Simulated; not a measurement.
## Single-point calculation of CeThO4

System: CeThO4 (P4/mmm, 6 atoms in the cell).
Method: DFT PBE, scalar-relativistic, plane waves, PAW, no spin polarisation.

The structure derives from a Materials Project entry. Figures and captions count atoms from 1; the log counts them from 0 in places.

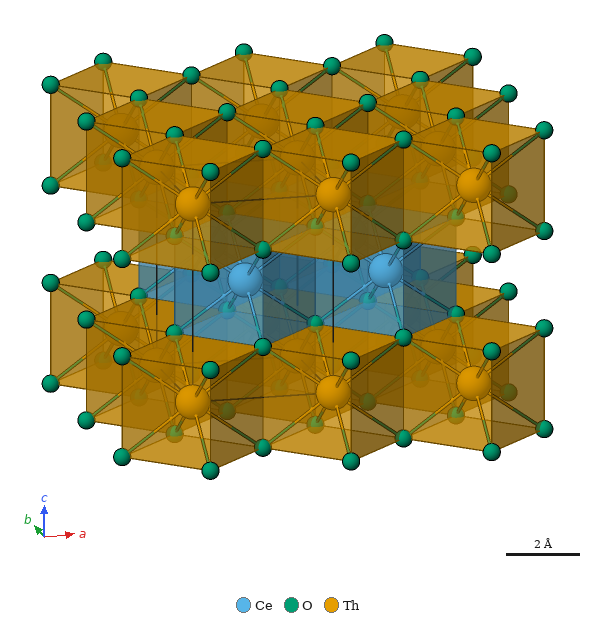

*The structure (polyhedral view of the cell of the calculation, repeated 2 × 2 × 1, seen slightly off an axis; polyhedra are completed across the faces of the cell).*

**Summary**

| quantity | value |
| --- | --- |
| outcome | converged |
| space group (tolerance 0.01 Å) | P4/mmm (123) |
| electrons treated | 48 |
| free energy | −22090.7852 eV |
| Fermi energy | 10.800 eV |
| gap on the k-point mesh | 1.50 eV |
| pressure | −11.22 GPa |
| largest force (length of the vector) | 0.181 eV/Å |
| hardware | 8 threads of Arm Neoverse V1, 24 GiB of memory available, shared host |
| wall time | 1.1 s (CPU time 7.2 s) |
| peak memory | 0.55 GiB |

**Notes**

Spin–orbit coupling is left out, which matters for Th. The cell is under a tension of 11.2 GPa at this level, so it is not at its equilibrium volume.

**The input**
```yaml
crystal:
  lattice:
    - [4.0169104312, 0.0, 0.0]
    - [0.0, 4.0169104312, 0.0]
    - [0.0, 0.0, 5.6782522417]
  atoms:
    - { symbol: Ce, position: [0.5, 0.5, 0.5] }
    - { symbol: O, position: [0.0, 0.5, 0.74560628] }
    - { symbol: O, position: [0.5, 0.0, 0.25439372] }
    - { symbol: O, position: [0.0, 0.5, 0.25439372] }
    - { symbol: O, position: [0.5, 0.0, 0.74560628] }
    - { symbol: Th, position: [0.0, 0.0, 0.0] }
basis:
  ecutwfc: 420
  ecutrho_ratio: 4
kpoints:
  mp_grid: { grid: [6, 6, 4] }
hamiltonian:
  xc: pbe
scf:
  occupations: { method: gaussian, width: 0.05 }
output:
  forces: true
  stress: true
  eigenvalues: true
```

Command:
```bash
dft run input.yaml --threads 8 --pin off --max-ram 12288MiB --backend cpu --events-out ev --progress --plain --runs-dir out
```

**Output**
```
band count auto-derived: 34 (N_el = 48.0; filled up to band 24; 30 by the electrons, moments and atoms)
Engine: dft, aarch64-unknown-linux-gnu
Pseudopotentials: kind: paw
Pseudopotential: Ce, paw, valence charge 12, recommended cutoff 420 eV (normal), Ce.paw
Pseudopotential: O, paw, valence charge 6, recommended cutoff 420 eV (normal), O.paw
Pseudopotential: Th, paw, valence charge 12, recommended cutoff 420 eV (normal), Th.paw
Functional definition: PBE
  parameter kappa = 0.804
  parameter beta = 0.06672455060314922
  exchange = pbe_x(kappa = kappa, mu = beta*pi^2/3)
  correlation = pbe_c(beta = beta)
Crystal: 6 atoms, lattice volume = 91.622 Å³
Basis set: ecut = 420 eV, 1827 PW (Γ), exchange–correlation on 54×54×80 points (8 copies of the dense FFT grid, shifted against one another)
Bands: 34, of which v1, the nominal top of the filled ones, is band 24 counted from 1 (23 counted from 0)
Symmetry: 16 space group operations
Space group: P4/mmm (ITA 123), of the structure as read, at distance tolerance 4.5e-5 Å
k-points: 30 of 144
Non-local potential: Ce, projectors of the file, l = 0: 3, l = 1: 2, l = 2: 2, l = 3: 3
Non-local potential: O, projectors of the file, l = 0: 2, l = 1: 2, l = 2: 1
Non-local potential: Th, projectors of the file, l = 0: 3, l = 1: 2, l = 2: 2, l = 3: 3
PAW form: soft (Blöchl's): semilocal exchange-correlation on the pseudo side does not see the compensation charge
PAW one-centre angular grid: Ce, 590 points (default); XC on 64 Gauss nodes
PAW one-centre angular grid: O, 110 points (default); XC on 64 Gauss nodes
PAW one-centre angular grid: Th, 590 points (default); XC on 64 Gauss nodes
Initial density: superposition of atomic densities (neutral atoms: chi_scale 0, normalization atom), corrected by the library's trained network
Initial wavefunctions: pseudopotential atomic-orbital guess
Functional: x = pbe(κ = 0.804, μ = 0.2195149727645171), c = pbe(β = 0.06672455060314922)
SCF iter   1: F=—  HF=-22090.789341 eV  |F-HF|=—  |Δ(HF+E_count)|=         —  Δρ=9.42e-3  dr2=9.56e-2  ethr=1.77e-3  ⟨swp⟩=5.1  Hψ=4234  notcnv=0
preconditioner: auto → Resta (q_TF=auto, 2.450 Å⁻¹)  ε∞=6.7  [insulator: Δε(μ)=1.716 eV  Ē_g=10.747 eV  σ=0.050 eV  W_gap=1.00  n_scr=20 (ndim 8)  ℏωp=25.7 eV  f_vac=0.042  D(μ)=0.00/eV (n_scr^D=0)  ε∞_Penn≈6.7]
SCF iter   2: F=—  HF=-22090.811381 eV  |F-HF|=—  |Δ(HF+E_count)|=   2.20e-2  Δρ=1.75e-2  dr2=3.60e-1  ethr=1.99e-4  ⟨swp⟩=3.0  Hψ=2342  notcnv=0  defer=84  recentre
SCF iter   3: F=—  HF=-22090.783035 eV  |F-HF|=—  |Δ(HF+E_count)|=   2.83e-2  Δρ=3.60e-3  dr2=1.09e-2  ethr=1.99e-4  ⟨swp⟩=3.4  Hψ=1798  notcnv=0  defer=84
SCF iter   4: F=—  HF=-22090.785866 eV  |F-HF|=—  |Δ(HF+E_count)|=   2.83e-3  Δρ=2.45e-3  dr2=7.25e-3  ethr=2.27e-5  ⟨swp⟩=2.0  Hψ=1799  notcnv=0  defer=84
SCF iter   5: F=—  HF=-22090.785254 eV  |F-HF|=—  |Δ(HF+E_count)|=   6.12e-4  Δρ=4.60e-4  dr2=2.48e-4  ethr=1.51e-5  ⟨swp⟩=2.0  Hψ=1184  notcnv=0  defer=84
SCF iter   6: F=—  HF=-22090.785245 eV  |F-HF|=—  |Δ(HF+E_count)|=   9.14e-6  Δρ=1.54e-4  dr2=3.39e-5  ethr=5.16e-7  ⟨swp⟩=1.7  Hψ=967  notcnv=0  defer=84
SCF iter   7: F=—  HF=-22090.785190 eV  |F-HF|=—  |Δ(HF+E_count)|=   5.49e-5  Δρ=5.99e-5  dr2=4.34e-6  ethr=7.05e-8  ⟨swp⟩=2.6  Hψ=1530  notcnv=0  defer=76
SCF iter   8: F=-22090.785191 eV  HF=-22090.785191 eV  |F-HF|=8.92e-8  |Δ(HF+E_count)|=   2.22e-7  Δρ=5.43e-6  dr2=5.56e-8  ethr=2.08e-10  ⟨swp⟩=9.6  Hψ=4918  notcnv=0
SCF 1 converged in 8 iterations: F = -22090.785191 eV  dr2 = 5.56e-8
  greatest PAW one-centre occupation: 0.987 electrons in one spin orbital (limit 2), on the Ce atom at site 0 (counted from 0), in its partial waves of l = 0
```

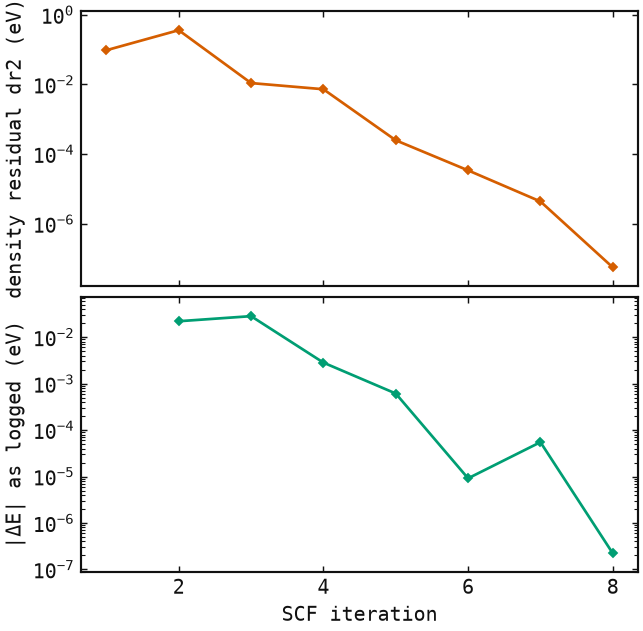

*Convergence of the self-consistent field: density residual dr2 and size of the energy change against the SCF iteration.*

The residual comes down, with one marked jump up, by a factor of about 4, at step 2.

```
SCF converged after 8 iterations
Free energy (F): -22090.785191 eV
Harris-Foulkes:  -22090.785191 eV  (|F-HF|=8.92e-8)
Internal energy: -22090.785191 eV  (E = F + TS)
E sigma→0 (E₀):  -22090.785191 eV
Fermi energy:    10.799969 eV
--- Per-component energies (eV) ---
  E_band       = -0.222482
  E_kinetic    = 1305.250797
  E_local      = -2011.676213  (includes V_loc(G=0)·N_el)
  E_nonlocal   = 287.091969
  E_hartree    = 687.604006
  E_xc         = -914.292411
  E_vxc        = -810.427964  (∫ρ·V_xc dr)
  E_paw        = -18150.185098  (= ΣΔE_a)
  E_vpaw       = -145.672955  (= ΣTr[D̂ρ^β])
  E_aug_tail   = 0.009460  (compensation charges beyond the density's cutoff)
  E_ewald      = -3294.587700
  E_smearing   = -0.000000  (= −TS)
  E_closure    = -0.000000  (closes the sum)
  Σ components = -22090.785191   (vs F -22090.785191, Δ=0.00e0)
--- Forces (eV/Å), atoms counted from 1 ---
  atom   1  Ce     0.00000000     0.00000000     0.00000000
  atom   2  O      0.00000000     0.00000000     0.18081140
  atom   3  O      0.00000000     0.00000000    -0.18081140
  atom   4  O      0.00000000     0.00000000    -0.18081140
  atom   5  O      0.00000000     0.00000000     0.18081140
  atom   6  Th    -0.00000000     0.00000000     0.00000000
  max |Σ_I F_I| component: 5.55e-17 eV/Å
--- Stress (GPa, compression-positive) ---
      -11.190713       0.000000       0.000000
        0.000000     -11.190713       0.000000
        0.000000       0.000000     -11.284531
  P = ⅓ Tr σ = -11.2220 GPa (-112.220 kbar)
--- Band table (eV; the first three rows and the last of 30) ---
  k-point 0: bands = ["-26.6681", "-22.6990", "-8.1565", "-6.2071", "-5.8316", "-5.3453", "-5.3453", "-5.2767", "-4.7855", "-4.5273", "-4.5273", "-1.9974", "6.3646", "6.6113", "6.6184", "6.6184", "8.8131", "8.8131", "9.2808", "9.2808", "9.4506", "9.4506", "9.4560", "9.4568", "11.6472", "11.8184", "11.8184", "11.9839", "11.9839", "11.9843", "12.2172", "15.1452", "15.2757", "15.6213"]
  k-point 1: bands = ["-26.6678", "-22.6998", "-7.9797", "-6.7382", "-5.7573", "-5.3648", "-5.3185", "-5.3185", "-4.5611", "-4.5611", "-4.1924", "-2.2674", "6.7378", "6.8228", "6.8228", "6.9719", "8.1856", "8.1856", "8.8812", "8.9702", "9.5331", "9.5331", "9.6547", "9.6547", "11.6463", "11.7994", "11.7994", "11.9004", "12.0244", "12.0244", "12.1240", "15.1177", "15.4070", "15.5712"]
  k-point 2: bands = ["-26.6675", "-22.7007", "-7.5109", "-7.4360", "-5.5862", "-5.5496", "-5.2892", "-5.2892", "-4.5975", "-4.5975", "-3.5431", "-2.7182", "7.3251", "7.3251", "7.4623", "7.4623", "7.6700", "7.7620", "7.8770", "7.9403", "9.6593", "9.6593", "9.7771", "9.7771", "11.6455", "11.7811", "11.7811", "11.8453", "12.0551", "12.0696", "12.0696", "15.0243", "15.5219", "15.5219"]
  k-point 29: bands = ["-26.6134", "-22.6287", "-7.4902", "-7.4902", "-7.4085", "-7.4085", "-5.5090", "-4.8364", "-3.4924", "-3.4924", "-2.8380", "-2.8380", "7.1116", "7.2640", "7.6978", "8.0944", "8.8287", "8.8287", "9.1567", "9.1567", "9.3395", "9.3644", "9.3703", "9.4047", "11.5506", "11.6490", "11.6490", "11.8555", "11.8555", "11.8620", "12.5283", "14.5545", "15.2640", "15.2640"]
```

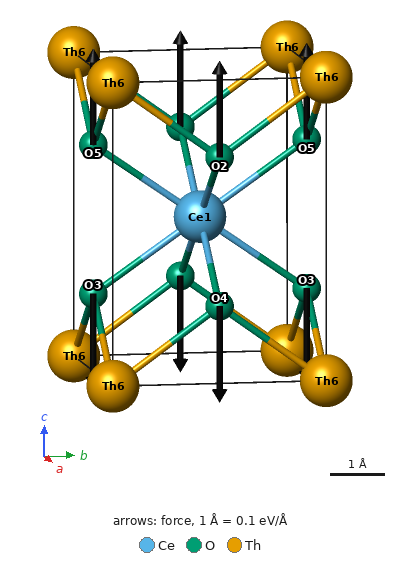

*Forces on the atoms as black arrows (ball-and-stick view of the cell of the calculation, seen slightly off an axis; atoms are numbered from 1 in the order of the input).*

The largest act on all 4 O atoms (0.18 eV/Å). The geometry is not a stationary point of this energy.

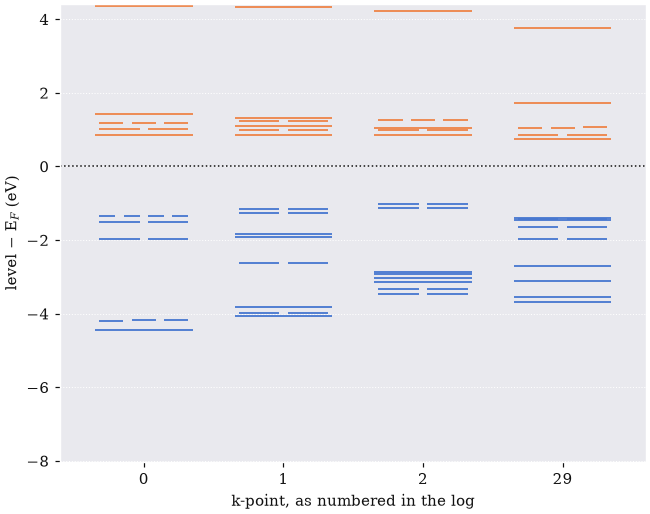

*Kohn–Sham levels near the Fermi level (dotted) at the few k-points that the log prints; levels within 0.02 eV of each other stand side by side.*

Among these points the highest filled and lowest empty levels are 1.77 eV apart; the gap on the full mesh, 1.50 eV, has an edge at a point that isn't printed.
